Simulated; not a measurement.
# Density of states of SnS

SnS in the orthorhombic space group Pnma, a = 11.200 Å, b = 3.987 Å and c = 4.334 Å. Computed with PBEsol (a plane-wave cutoff of 420 eV and 2 × 6 × 6 k-points); the density of states was taken on 4 × 10 × 10 k-points. The curves are smoothed (Gaussian, σ = 0.1 eV). Zero is the top of the valence band.

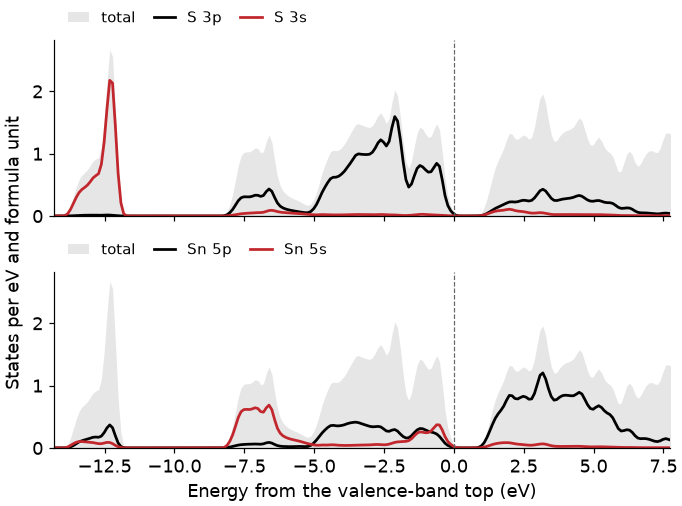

At the top of the valence band, within 1 eV of its edge, the states are a mix of S 3p (56 %), Sn 5s (25 %) and Sn 5p (16 %). A gap of 0.8 eV follows; the lowest empty states (up to 1.5 eV above the edge) are mostly Sn 5p (62 %) with S 3p (17 %). On a band path, which meets the edges better than this mesh, the gap is 0.7 eV. The filled states in the plot form two groups, 4.0 eV from each other: 8 electrons per formula unit between −8.0 and 0.0 eV (S 3p leads) and 2 electrons per formula unit between −13.7 and −12.0 eV (S 3s leads). The tallest filled peak in the plot stands near −12.3 eV and is mostly S 3s (82 %) with Sn 5p (14 %).

PBEsol as a rule gives too small a gap. Spin–orbit coupling is left out; with Sn it would split and shift some states.

Measured cost: 70 s on 2 threads of Arm Neoverse V2, shared host (SCF, bands and DOS, PBEsol, SnS, 8 atoms, k-mesh 2×6×6, cutoff 420 eV, dense mesh 4×10×10).
